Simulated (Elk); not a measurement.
# MnB: which magnetic order is lowest

Wanted: the moments of MnB and the energy of each order that was tried.

Program: Elk 11.2.3 (patched build). Level of theory: PBE; all-electron APW+lo, Dirac cores, scalar-relativistic bands. Results are calculated unless marked as measured.

## (1) Starting point

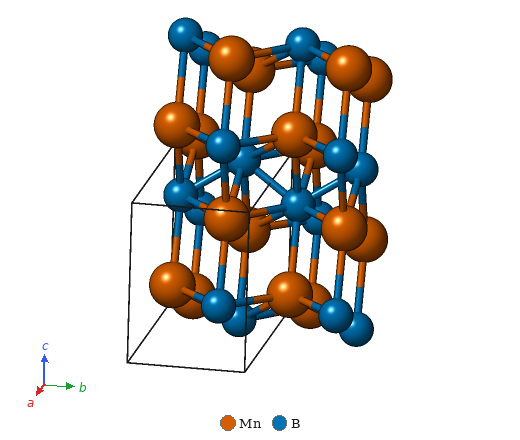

Start, viewed slightly off an axis; manganese orange, boron blue. 1×2×2 cells are drawn.

## (2) Order 1, typed as ferro ++++

The parallel start comes first: it fits the smallest cell, keeps the most symmetry and shows whether parallel moments form.

Moments are seeded by fields in the spheres (the last three columns under atoms), set against the wanted direction and reduced each loop.

Input file elk.in:

```
tasks
  0

xctype
  20

rgkmax
  7.0

nempty
  8

swidth
  0.001837

reducebf
  0.5

epsengy
  1e-05

maxscl
  100

lmaxi
  3

spinpol
  .true.

sppath
  './'

avec
  10.51289036145 0.00000000000 0.00000000000
  0.00000000000 5.62543121409 0.00000000000
  0.00000000000 0.00000000000 7.83715344227

atoms
  2
  'Mn.in'
  4
  0.1758800000 0.2500000000 0.1208300000   0.000000 0.000000 -0.175000
  0.3241200000 0.7500000000 0.6208300000   0.000000 0.000000 -0.175000
  0.6758800000 0.2500000000 0.3791700000   0.000000 0.000000 -0.175000
  0.8241200000 0.7500000000 0.8791700000   0.000000 0.000000 -0.175000
  'B.in'
  4
  0.0341000000 0.2500000000 0.6128000000   0.000000 0.000000 0.000000
  0.4659000000 0.7500000000 0.1128000000   0.000000 0.000000 0.000000
  0.5341000000 0.2500000000 0.8872000000   0.000000 0.000000 0.000000
  0.9659000000 0.7500000000 0.3872000000   0.000000 0.000000 0.000000

ngridk
  6 10 8
```

Started as:

```sh
OMP_NUM_THREADS=4 elk
```

The next run changes these lines of the input before it:

```diff
@@ -44,4 +44,4 @@
   0.3241200000 0.7500000000 0.6208300000   0.000000 0.000000 -0.175000
-  0.6758800000 0.2500000000 0.3791700000   0.000000 0.000000 -0.175000
-  0.8241200000 0.7500000000 0.8791700000   0.000000 0.000000 -0.175000
+  0.6758800000 0.2500000000 0.3791700000   0.000000 0.000000 0.175000
+  0.8241200000 0.7500000000 0.8791700000   0.000000 0.000000 0.175000
   'B.in'
```

The next run changes these lines of the input before it:

```diff
@@ -15,5 +15,2 @@
 
-reducebf
-  0.5
-
 epsengy
@@ -26,5 +23,2 @@
   3
-
-spinpol
-  .true.
 
@@ -42,6 +36,6 @@
   4
-  0.1758800000 0.2500000000 0.1208300000   0.000000 0.000000 -0.175000
-  0.3241200000 0.7500000000 0.6208300000   0.000000 0.000000 -0.175000
-  0.6758800000 0.2500000000 0.3791700000   0.000000 0.000000 0.175000
-  0.8241200000 0.7500000000 0.8791700000   0.000000 0.000000 0.175000
+  0.1758800000 0.2500000000 0.1208300000   0.000000 0.000000 0.000000
+  0.3241200000 0.7500000000 0.6208300000   0.000000 0.000000 0.000000
+  0.6758800000 0.2500000000 0.3791700000   0.000000 0.000000 0.000000
+  0.8241200000 0.7500000000 0.8791700000   0.000000 0.000000 0.000000
   'B.in'
```

What does the calculation give for the largest site moment and next state?

The site moments add up to 7.70 μB, near the cell's 7.62 μB; the space between the atoms is polarised against them. Symmetry leaves 2 kinds of site among the 8 atoms, and equivalent atoms carry values of equal size. The lowest state found is ferromagnetic, reached from the start ferro ++++, with moments up to 2.00 μB.

* lowest state found: ferromagnetic (started as ferro ++++)
* largest site moment: 2.00 μB
* next state: antiferromagnetic, 162 meV a seeded atom higher
* energy gained by spin polarisation: 242 meV a seeded atom

The next state costs 162 meV a seeded atom. Only 3 starts are shown; other collinear patterns, canted and longer-period orders are not.

Measured cost of this study's runs, whether or not they are used above (Elk, MnB, 8 atoms, k-mesh 6×10×8), all on 4 threads of Arm Neoverse V2, shared host:

| level | runs | wall time |
| --- | --- | --- |
| PBE, LAPW, spin-polarised | 3 | 4.1 to 26 min each |
| PBE, LAPW | 1 | 1.8 min |

[Logs and program files are shortened in this print: banners, set-up blocks, solver, clock and traceback lines can be left out without a mark of their own.]

[Logs are printed without paths, hosts, clocks, repeated set-up lines and the standing remarks that a program may print on its own settings, such as how far it seeks lower states.]

[Hosts, paths, dates, database ids (printed as entryN), source tags and the programs' standing remarks are cut or masked in the printed files.]

[Where a cell is said to come from a database of computed structures, the database is the Materials Project.]
